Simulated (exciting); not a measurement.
# Mg3ZnO4: the O K edge from the Bethe–Salpeter equation, part 2 of 3

Aim: the O K absorption edge of Mg3ZnO4 with the electron–hole interaction treated explicitly, and what each term of the kernel does.

exciting sodium; X-ray absorption, core-level Bethe-Salpeter equation, exchange and statically screened direct term, Tamm-Dancoff, all-electron LAPW+lo LDA.

So far. Step 3 (A richer basis for the empty states): Against the first ground state the total energy moves by -11 meV an atom and the gap by -0.02 eV.

## Step 4: Screening, kernels and BSE for O atom 6

The absorber has 1 Mg at 2.11 Å, 4 Mg at 2.14 Å and 1 Zn at 2.16 Å (octahedral, site symmetry 4mm).

Contents of input.xml:

```
<input>
  <title>Mg3ZnO4</title>
  <structure speciespath="." autormt="false" epslat="1.0e-5">
    <crystal>
      <basevect>5.7186684103 0.0000000000 0.0000000000</basevect>
      <basevect>0.0000000000 5.7186684103 0.0000000000</basevect>
      <basevect>0.0000000000 0.0000000000 16.1632735163</basevect>
    </crystal>
    <species speciesfile="Zn.xml" rmt="2.291">
      <atom coord="0.0000000000 0.0000000000 0.0000000000"/>
    </species>
    <species speciesfile="Mg.xml" rmt="2.240">
      <atom coord="0.5000000000 0.5000000000 0.2495700000"/>
      <atom coord="0.0000000000 0.0000000000 0.5000000000"/>
      <atom coord="0.5000000000 0.5000000000 0.7504300000"/>
    </species>
    <species speciesfile="O.xml" rmt="1.631">
      <atom coord="0.5000000000 0.5000000000 0.5000000000"/>
      <atom coord="0.0000000000 0.0000000000 0.7469200000"/>
      <atom coord="0.5000000000 0.5000000000 0.0000000000"/>
      <atom coord="0.0000000000 0.0000000000 0.2530800000"/>
    </species>
  </structure>
  <groundstate do="skip" xctype="LDA_PW" ngridk="5 5 2" rgkmax="6.5" gmaxvr="14" nempty="8" swidth="0.001" maxscl="100" epsengy="1e-5"/>
  <xs xstype="BSE" ngridk="4 4 2" ngridq="4 4 2" vkloff="0.097 0.273 0.493" rgkmax="6.5" nempty="32" gqmax="3" lmaxapwwf="5" lmaxemat="2" broad="0.01654" tevout="true">
    <energywindow intv="18.029 19.646" points="439"/>
    <screening screentype="full" nempty="55"/>
    <BSE xas="true" xasspecies="3" xasatom="2" xasedge="K" bsetype="singlet" nstlxas="1 28"/>
    <qpointset>
      <qpoint>0 0 0</qpoint>
    </qpointset>
    <plan>
      <doonly task="xsgeneigvec"/>
      <doonly task="writepmatxs"/>
      <doonly task="scrgeneigvec"/>
      <doonly task="scrwritepmat"/>
      <doonly task="screen"/>
      <doonly task="scrcoulint"/>
      <doonly task="exccoulint"/>
    </plan>
  </xs>
</input>
```

Contents of input.xml for the last start (plan only):

```
  <plan>
    <doonly task="bse"/>
  </plan>
```

On the command line:

```console
OMP_NUM_THREADS=1 mpirun -n 4 exciting
OMP_NUM_THREADS=4 exciting
```

Numbers of over 12 decimals in the logs are rounded to 6 here.

What it wrote:

```text
| EXCITING SODIUM started for task xsgeneigvec ( 301)                          =
One-shot GS runs for BSE calculations
One-shot GS runs for k+qmt/2 grids
Info(xsgeneigvec): Generating eigenvectors for Q-point      1
Info(xsgeneigvec): Generation of eigenvectors finished
| EXCITING SODIUM started for task writepmatxs ( 320)                          =
Info(writepmatxs): Momentum matrix elements finished
| EXCITING SODIUM started for task scrgeneigvec ( 401)                         =
One-shot GS runs for BSE calculations
One-shot GS runs for k+qmt/2 grids
Info(xsgeneigvec): Generating eigenvectors for Q-point      1
Using screening GS parameters.
Info(xsgeneigvec): Generation of eigenvectors finished
| EXCITING SODIUM started for task scrwritepmat ( 420)                         =
Info(writepmatxs): Momentum matrix elements finished
Info(scrwritepmat): Momentum matrix elements for screening finished
| EXCITING SODIUM started for task screen ( 430)                               =
Info(screenlauncher): Calculating screening for unshifted q-grid.
Info(screenlauncher): Number of q points:      12
Info(screenlauncher): lowest (partially)  unoccupied state:     37
Info(screenlauncher): highest (partially) occupied state  :     36
Info(screenlauncher): number of occupied states considered:   36
Info(screenlauncher): number of unoccupied states considered:   56
Info(screenlauncher): Starting loop over q-points
Info(screenlauncher): Screening for unshifted q-grid finished
Info(screenlauncher): Screening finished
| EXCITING SODIUM started for task scrcoulint ( 440)                           =
Info(scrcoulintlauncher): Setting up screened Coulomb interaction matrix W.
Info(scrcoulintlauncher): Using momentum transfer vectors from list :   1 to  1
Info(scrcoulintlauncher): Calculating screened Coulomb interaction matrix W
Info(scrcoulintlauncher): Momentum transfer list index: iqmt=  1
Info(scrcoulintlauncher): Momentum transfer: vqmtl=   0.000   0.000   0.000
Info(scrcoulintlauncher): Calculating RR block of W
Info(scrcoulint): Inspecting occupations...
Info(setranges_modxs): Number of non-reduced k-points:       32
Info(setranges_modxs): Number of states considered:       69
Info(setranges_modxs): Number of (partially) occupied states:        2
Info(setranges_modxs): Highest (partially) occupied states:       36
Info(setranges_modxs): Number of (partially) unoccupied states:       33
Info(setranges_modxs): Lowest (partially) unoccupied states:       37
Info(scrcoulint): Selecting transitions...
Info(select_transitions): Inspecting transitions in the  band interval:
  lowest occupied state:   1
  highest occupied state:   2
  lowest unoccupied state:  37
  highest unoccupied state:  64
  Opening gap with a scissor of:      0.000/H      0.000/eV
Info(select_transitions): Number of participating transitions:    1792
Info(scrcoulint): Size of file SCCLI will be about     0.024673 GB
Info(scrcoulint): Using q-grid
Info(scrcoulint): Number of reduced q-points:     12
Info(scrcoulint): Number of non-reduced q-points:     32
Info(scrcoulint): Calculating W(G1,G2,qr) fourier coefficients
Info(scrcoulint): Calculating W matrix elements
Info(scrcoulintlauncher): Screened coulomb interaction finished for iqmt=   1
| EXCITING SODIUM started for task exccoulint ( 441)                           =
Info(exccoulintlauncher): Setting up exchange interaction matrix V.
Info(exccoulintlauncher): Using momentum transfer vectors from list :   1 to  1
Info(exccoulintlauncher):Calculating exchange interaction matrix V
Info(exccoulintlauncher): Momentum transfer list index: iqmt=  1
Info(exccoulintlauncher): Momentum transfer: vqmtl=   0.000   0.000   0.000
Info(exccoulintlauncher): Calculating RR block of V
Info(exccoulint): Inspecting occupations...
Info(setranges_modxs): Number of non-reduced k-points:       32
Info(setranges_modxs): Number of states considered:       69
Info(setranges_modxs): Number of (partially) occupied states:        2
Info(setranges_modxs): Highest (partially) occupied states:       36
Info(setranges_modxs): Number of (partially) unoccupied states:       33
Info(setranges_modxs): Lowest (partially) unoccupied states:       37
Info(exccoulint): Selecting transitions...
Info(select_transitions): Inspecting transitions in the  band interval:
  lowest occupied state:   1
  highest occupied state:   2
  lowest unoccupied state:  37
  highest unoccupied state:  64
  Opening gap with a scissor of:      0.000/H      0.000/eV
Info(select_transitions): Number of participating transitions:    1792
Info(exccoulint): Size of file EXCLI will be about     0.024673 GB
Info(exccoulint): Generating plane wave matrix elements for momentum transfer iqmt=   1
  Timing (in seconds)	   :     197.728
Info(exccoulint): Generating V matrix elements
Info(exccoulint): Zeroing Coulomb potential at G+qmt index:  1
Info(exccoulintlauncher): Exchange interaction finished for iqmt=   1
| EXCITING SODIUM started for task bse ( 445)                                  =
Info(bselauncher): Init time:    0.873609
Info(bselauncher): Setting up and diagonalizing BSE Hamiltonian.
Info(bselauncher): Using momentum transfer vectors from list :   1 to  1
Info(bselauncher): Distributing qmt-points over   1 processes.
Info(bselauncher): BSE type: singlet
Info(bselauncher): Momentum transfer list index: iqmt=  1
Info(bselauncher): Momentum transfer: vqmtl=   0.000   0.000   0.000
Info(bse): Inspecting occupations...
Info(setranges_modxs): Number of non-reduced k-points:       32
Info(setranges_modxs): Number of states considered:       69
Info(setranges_modxs): Number of (partially) occupied states:        2
Info(setranges_modxs): Highest (partially) occupied states:       36
Info(setranges_modxs): Number of (partially) unoccupied states:       33
Info(setranges_modxs): Lowest (partially) unoccupied states:       37
Info(select_transitions): Inspecting transitions in the  band interval:
  lowest occupied state:   1
  highest occupied state:   2
  lowest unoccupied state:  37
  highest unoccupied state:  64
  Opening gap with a scissor of:      0.000/H      0.000/eV
Info(select_transitions): Number of participating transitions:    1792
Info(bse): Selecting transitions...
Info(bse):bsegap (eV):   503.142314
Info(bse): Assembling BSE matrix
  RR/RA blocks of global BSE-Hamiltonian:
  Size of the Hamiltonian:    1792
  Number of k-points:      32
  Distributing matrix to   1 processes
  Local matrix shape   1792 x  1792
Info(bse): max local RAM needed for BSE matrices ~     0.047852 GB
Info(setup_bse_block): Setting up RR part of hamiltonian
Info(setup_bse_block): Singlet spin state
Info(bse): Diagonalizing RR Hamiltonian (TDA)
Info(bse): Invoking Lapack routine ZHEEVR
      1792 eigen solutions found in the interval:
         i1=       1 i2=    1792
Info(bse): Writing excition energies and oscillator strengths to text file.
Info(makespectrum_dist): Making spectrum using formula for coupling with time reversed AR basis.
Info(makespectrum_dist): Using formalism for vanishing momentum transfer.
Info(writederived): Writing quantities derived from the macroscopic dielectric function.
Info(bselauncher): Spectrum finished for iqmt=  1
Info(bselauncher): All done for BSE type singlet
```

Wall time 8.5 min (4 MPI ranks of Arm Neoverse V1, shared host).

Wall time by task: xsgeneigvec 11 s, writepmatxs 7.3 s, scrgeneigvec 9.7 s, scrwritepmat 5.8 s, screen 2.5 min, scrcoulint 1.9 min, exccoulint 3.4 min, bse 4.2 s.

The O K spectrum of O atom 6 (energy from the Kohn–Sham onset, core level to the lowest empty state found on the meshes used, 502.59 eV; the ground-state mesh sets it, and the shifted mesh has its lowest transition 0.55 eV above it; Im ε scaled to the maximum of the singlet run; cut below the end of the band set):

| E (eV) | isotropic | ε ⊥ c | ε ∥ c |
| --- | --- | --- | --- |
| -4.0 | 0.02 | 0.01 | 0.02 |
| -3.0 | 0.02 | 0.02 | 0.03 |
| -2.0 | 0.04 | 0.02 | 0.06 |
| -1.0 | 0.09 | 0.04 | 0.19 |
| 0.0 | 0.17 | 0.08 | 0.34 |
| 1.0 | 0.32 | 0.22 | 0.54 |
| 2.0 | 0.55 | 0.42 | 0.80 |
| 3.0 | 0.71 | 0.78 | 0.57 |
| 4.0 | 1.08 | 1.18 | 0.90 |
| 5.0 | 0.87 | 0.89 | 0.85 |
| 6.0 | 0.63 | 0.67 | 0.55 |
| 7.0 | 0.46 | 0.49 | 0.38 |
| 8.0 | 0.19 | 0.19 | 0.18 |
| 9.0 | 0.12 | 0.12 | 0.13 |
| 10.0 | 0.12 | 0.10 | 0.14 |
| 11.0 | 0.17 | 0.18 | 0.15 |
| 12.0 | 0.24 | 0.28 | 0.17 |
| 13.0 | 0.21 | 0.20 | 0.24 |
| 14.0 | 0.11 | 0.11 | 0.11 |
| 15.0 | 0.10 | 0.11 | 0.10 |
| 16.0 | 0.10 | 0.11 | 0.09 |
| 17.0 | 0.11 | 0.12 | 0.08 |
| 18.0 | 0.11 | 0.12 | 0.10 |

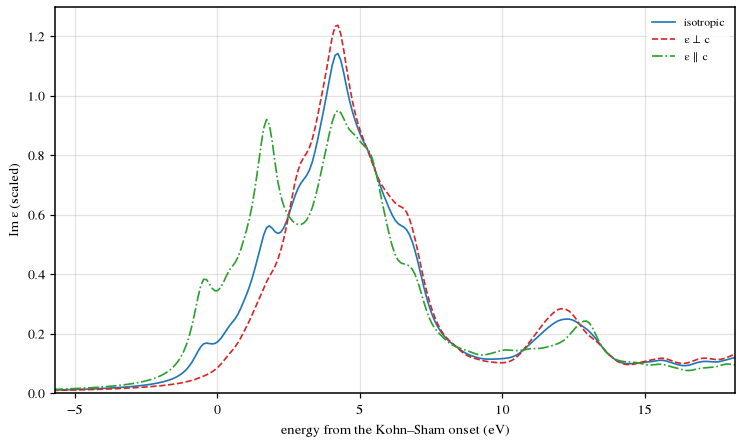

The O K edge of O atom 6.

Maxima (height): 1.8 eV (0.56), 4.2 eV (1.14) and 12.3 eV (0.25).

The Hamiltonian has 1792 rows. The lowest groups of eigenvalues and the brightest ones, on the scale above (the program counts from the shifted mesh's onset, 0.55 eV higher). Core spinors bring spin-forbidden partners, so dark means forbidden by spin or by symmetry, and the shifted mesh splits states that symmetry would keep together:

| energy (eV) | states within 10 meV | relative strength |
| --- | --- | --- |
| -0.500 | 1 | dark |
| -0.489 | 1 | 0.53 |
| 0.015 | 2 | 0.058 |
| 0.413 | 2 | 0.41 |
| 0.900 | 2 | 0.041 |
| 0.955 | 2 | 0.41 |
| 1.350 | 2 | 0.51 |
| 1.767 | 1 | 1.00 |
| 3.690 | 1 | 0.69 |
| 4.059 | 2 | 0.59 |
| 4.185 | 2 | 0.50 |
| 4.238 | 2 | 0.53 |

## Step 5: Screening, kernels and BSE for O atom 5

The absorber has 6 Mg at 2.14 Å (octahedral, site symmetry 4/mmm). The screening of the first site is kept.

Edit input.xml of step 4 so:

```diff
@@ -25,5 +25,5 @@
   <xs xstype="BSE" ngridk="4 4 2" ngridq="4 4 2" vkloff="0.097 0.273 0.493" rgkmax="6.5" nempty="32" gqmax="3" lmaxapwwf="5" lmaxemat="2" broad="0.01654" tevout="true">
-    <energywindow intv="18.029 19.646" points="439"/>
+    <energywindow intv="18.021 19.638" points="439"/>
     <screening screentype="full" nempty="55"/>
-    <BSE xas="true" xasspecies="3" xasatom="2" xasedge="K" bsetype="singlet" nstlxas="1 28"/>
+    <BSE xas="true" xasspecies="3" xasatom="1" xasedge="K" bsetype="singlet" nstlxas="1 28"/>
     <qpointset>
@@ -32,7 +32,3 @@
     <plan>
-      <doonly task="xsgeneigvec"/>
       <doonly task="writepmatxs"/>
-      <doonly task="scrgeneigvec"/>
-      <doonly task="scrwritepmat"/>
-      <doonly task="screen"/>
       <doonly task="scrcoulint"/>
```

Contents of input.xml for the last start (plan only):

```
  <plan>
    <doonly task="bse"/>
  </plan>
```

What it wrote:

```text
| EXCITING SODIUM started for task writepmatxs ( 320)                          =
Info(writepmatxs): Momentum matrix elements finished
| EXCITING SODIUM started for task scrcoulint ( 440)                           =
Info(scrcoulintlauncher): Setting up screened Coulomb interaction matrix W.
Info(scrcoulintlauncher): Using momentum transfer vectors from list :   1 to  1
Info(scrcoulintlauncher): Calculating screened Coulomb interaction matrix W
Info(scrcoulintlauncher): Momentum transfer list index: iqmt=  1
[...]
Info(setup_bse_block): Setting up RR part of hamiltonian
Info(setup_bse_block): Singlet spin state
Info(bse): Diagonalizing RR Hamiltonian (TDA)
Info(bse): Invoking Lapack routine ZHEEVR
      1792 eigen solutions found in the interval:
         i1=       1 i2=    1792
Info(bse): Writing excition energies and oscillator strengths to text file.
Info(makespectrum_dist): Making spectrum using formula for coupling with time reversed AR basis.
Info(makespectrum_dist): Using formalism for vanishing momentum transfer.
Info(writederived): Writing quantities derived from the macroscopic dielectric function.
Info(bselauncher): Spectrum finished for iqmt=  1
Info(bselauncher): All done for BSE type singlet
```

The job ended after 5.5 min (4 MPI ranks).

Wall time by task: writepmatxs 8 s, scrcoulint 1.9 min, exccoulint 3.4 min, bse 4.1 s.

The O K spectrum of O atom 5 (energy from the Kohn–Sham onset, core level to the lowest empty state found on the meshes used, 502.37 eV; the ground-state mesh sets it, and the shifted mesh has its lowest transition 0.55 eV above it; Im ε scaled to the maximum of the singlet run; cut below the end of the band set):

| E (eV) | isotropic | ε ⊥ c | ε ∥ c |
| --- | --- | --- | --- |
| -2.0 | 0.03 | 0.02 | 0.03 |
| -1.0 | 0.04 | 0.04 | 0.05 |
| 0.0 | 0.09 | 0.08 | 0.13 |
| 1.0 | 0.19 | 0.19 | 0.17 |
| 2.0 | 0.49 | 0.52 | 0.42 |
| 3.0 | 0.98 | 0.90 | 1.15 |
| 4.0 | 0.85 | 0.88 | 0.81 |
| 5.0 | 0.89 | 0.95 | 0.78 |
| 6.0 | 0.88 | 0.84 | 0.97 |
| 7.0 | 0.39 | 0.38 | 0.41 |
| 8.0 | 0.21 | 0.22 | 0.18 |
| 9.0 | 0.12 | 0.11 | 0.14 |
| 10.0 | 0.09 | 0.09 | 0.10 |
| 11.0 | 0.18 | 0.15 | 0.25 |
| 12.0 | 0.27 | 0.29 | 0.23 |
| 13.0 | 0.18 | 0.18 | 0.18 |
| 14.0 | 0.13 | 0.12 | 0.14 |
| 15.0 | 0.15 | 0.17 | 0.11 |
| 16.0 | 0.10 | 0.11 | 0.08 |
| 17.0 | 0.11 | 0.12 | 0.10 |
| 18.0 | 0.09 | 0.07 | 0.13 |

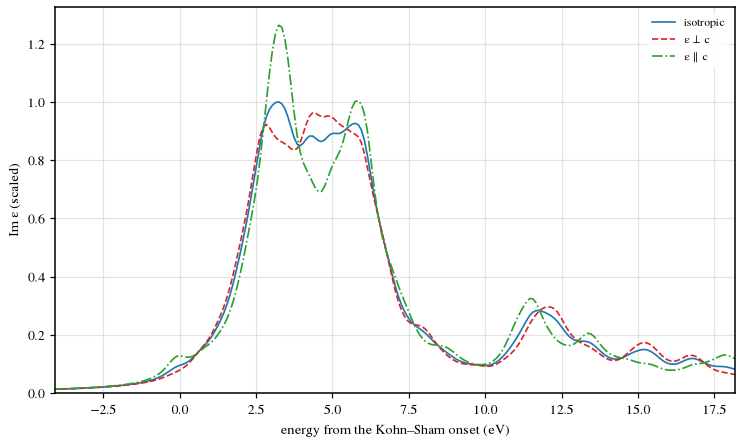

The O K edge of O atom 5.

Maxima (height): 3.2 eV (1.00), 4.3 eV (0.88), 5.7 eV (0.93) and 11.8 eV (0.28).

The Hamiltonian has 1792 rows. The lowest groups of eigenvalues and the brightest ones, on the scale above (the program counts from the shifted mesh's onset, 0.55 eV higher). Core spinors bring spin-forbidden partners, so dark means forbidden by spin or by symmetry, and the shifted mesh splits states that symmetry would keep together:

| energy (eV) | states within 10 meV | relative strength |
| --- | --- | --- |
| -0.226 | 2 | 0.028 |
| -0.098 | 2 | 0.14 |
| 0.663 | 2 | 0.14 |
| 0.776 | 2 | 0.077 |
| 1.211 | 2 | 0.17 |
| 1.330 | 2 | 0.063 |
| 2.642 | 1 | 0.76 |
| 2.831 | 2 | 0.69 |
| 3.537 | 2 | 0.70 |
| 4.332 | 3 | 0.70 |
| 4.872 | 1 | 0.81 |
| 5.972 | 3 | 1.00 |
| 6.081 | 1 | 0.76 |

## Step 6: Independent particles

Edit input.xml of step 5 so:

```diff
@@ -27,3 +27,3 @@
     <screening screentype="full" nempty="55"/>
-    <BSE xas="true" xasspecies="3" xasatom="1" xasedge="K" bsetype="singlet" nstlxas="1 28"/>
+    <BSE xas="true" xasspecies="3" xasatom="1" xasedge="K" bsetype="IP" nstlxas="1 28"/>
     <qpointset>
@@ -32,5 +32,3 @@
     <plan>
-      <doonly task="writepmatxs"/>
-      <doonly task="scrcoulint"/>
-      <doonly task="exccoulint"/>
+      <doonly task="bse"/>
     </plan>
```

On the command line:

```console
OMP_NUM_THREADS=4 exciting
```

What it wrote:

```text
| EXCITING SODIUM started for task bse ( 445)                                  =
Info(bselauncher): Init time:    0.871483
Info(bselauncher): Setting up and diagonalizing BSE Hamiltonian.
Info(bselauncher): Using momentum transfer vectors from list :   1 to  1
Info(bselauncher): Distributing qmt-points over   1 processes.
Info(bselauncher): BSE type: IP
Info(bselauncher): Momentum transfer list index: iqmt=  1
Info(bselauncher): Momentum transfer: vqmtl=   0.000   0.000   0.000
Info(bse): Inspecting occupations...
Info(setranges_modxs): Number of non-reduced k-points:       32
[...]
highest unoccupied state:  64
  Opening gap with a scissor of:      0.000/H      0.000/eV
Info(select_transitions): Number of participating transitions:    1792
Info(bse): Selecting transitions...
Info(bse):bsegap (eV):   502.919952
Info(bse): IP requested, nothing much to do
Info(bse): Writing excition energies and oscillator strengths to text file.
Info(makespectrum_dist): Making spectrum using formula for coupling with time reversed AR basis.
Info(makespectrum_dist): Using formalism for vanishing momentum transfer.
Info(writederived): Writing quantities derived from the macroscopic dielectric function.
Info(bselauncher): Spectrum finished for iqmt=  1
Info(bselauncher): All done for BSE type IP
```

Run time: 1.5 s. Hardware: 4 threads.

Maxima (height): 8.4 eV (1.33), 13.2 eV (0.39), 14.4 eV (0.36), 16.2 eV (0.29) and 17.7 eV (0.22). The spectrum differs from the singlet run by 101 % r.m.s. Moving the earlier curve by +3.5 eV leaves 45 %. The highest maximum lies at 8.4 eV (1.33), against 3.2 eV (1.00).

## Step 7: Exchange alone

Edit input.xml of step 6 so:

```diff
@@ -27,3 +27,3 @@
     <screening screentype="full" nempty="55"/>
-    <BSE xas="true" xasspecies="3" xasatom="1" xasedge="K" bsetype="IP" nstlxas="1 28"/>
+    <BSE xas="true" xasspecies="3" xasatom="1" xasedge="K" bsetype="RPA" nstlxas="1 28"/>
     <qpointset>
```

On the command line:

```console
OMP_NUM_THREADS=4 exciting
```

What it wrote:

```text
| EXCITING SODIUM started for task bse ( 445)                                  =
Info(bselauncher): Init time:    0.874151
Info(bselauncher): Setting up and diagonalizing BSE Hamiltonian.
Info(bselauncher): Using momentum transfer vectors from list :   1 to  1
Info(bselauncher): Distributing qmt-points over   1 processes.
Info(bselauncher): BSE type: RPA
Info(bselauncher): Momentum transfer list index: iqmt=  1
Info(bselauncher): Momentum transfer: vqmtl=   0.000   0.000   0.000
Info(bse): Inspecting occupations...
Info(setranges_modxs): Number of non-reduced k-points:       32
[...]
Info(setup_bse_block): Setting up RR part of hamiltonian
Info(setup_bse_block): Using RPA approximation
Info(bse): Diagonalizing RR Hamiltonian (TDA)
Info(bse): Invoking Lapack routine ZHEEVR
      1792 eigen solutions found in the interval:
         i1=       1 i2=    1792
Info(bse): Writing excition energies and oscillator strengths to text file.
Info(makespectrum_dist): Making spectrum using formula for coupling with time reversed AR basis.
Info(makespectrum_dist): Using formalism for vanishing momentum transfer.
Info(writederived): Writing quantities derived from the macroscopic dielectric function.
Info(bselauncher): Spectrum finished for iqmt=  1
Info(bselauncher): All done for BSE type RPA
```

It took 6 s on 4 threads.

Maxima (height): 8.4 eV (1.30), 13.3 eV (0.40), 14.5 eV (0.37), 16.2 eV (0.29) and 17.7 eV (0.23). The spectrum differs from the independent-particle run by 5 % r.m.s.

## Step 8: Direct term alone

Edit input.xml of step 7 so:

```diff
@@ -27,3 +27,3 @@
     <screening screentype="full" nempty="55"/>
-    <BSE xas="true" xasspecies="3" xasatom="1" xasedge="K" bsetype="RPA" nstlxas="1 28"/>
+    <BSE xas="true" xasspecies="3" xasatom="1" xasedge="K" bsetype="triplet" nstlxas="1 28"/>
     <qpointset>
```

On the command line:

```console
OMP_NUM_THREADS=4 exciting
```

What it wrote:

```text
| EXCITING SODIUM started for task bse ( 445)                                  =
Info(bselauncher): Init time:    0.873153
Info(bselauncher): Setting up and diagonalizing BSE Hamiltonian.
Info(bselauncher): Using momentum transfer vectors from list :   1 to  1
Info(bselauncher): Distributing qmt-points over   1 processes.
Info(bselauncher): BSE type: triplet
Info(bselauncher): Momentum transfer list index: iqmt=  1
Info(bselauncher): Momentum transfer: vqmtl=   0.000   0.000   0.000
Info(bse): Inspecting occupations...
[...]
Info(setup_bse_block): Setting up RR part of hamiltonian
Info(setup_bse_block): Triplet spin state
Info(bse): Diagonalizing RR Hamiltonian (TDA)
Info(bse): Invoking Lapack routine ZHEEVR
      1792 eigen solutions found in the interval:
         i1=       1 i2=    1792
Info(bse): Writing excition energies and oscillator strengths to text file.
Info(makespectrum_dist): Making spectrum using formula for coupling with time reversed AR basis.
Info(makespectrum_dist): Using formalism for vanishing momentum transfer.
Info(writederived): Writing quantities derived from the macroscopic dielectric function.
Info(bselauncher): Spectrum finished for iqmt=  1
Info(bselauncher): All done for BSE type triplet
```

It took 4.5 s on 4 threads.

Maxima (height): 3.0 eV (1.05), 4.2 eV (0.89), 5.6 eV (0.89) and 11.7 eV (0.28). The spectrum differs from the singlet run by 5 % r.m.s. The highest maximum lies at 3.0 eV (1.05), against 3.2 eV (1.00).

(Part 2 of 3 ends here.)

[Banner, clock and machine lines of the logs are left out without a mark of their own.]

[Logs are printed without paths, hosts, clocks, repeated set-up lines and the standing remarks that a program may print on its own settings, such as how far it seeks lower states.]

[Hosts, paths, dates, database ids (printed as entryN), source tags and the programs' standing remarks are cut or masked in the printed files.]
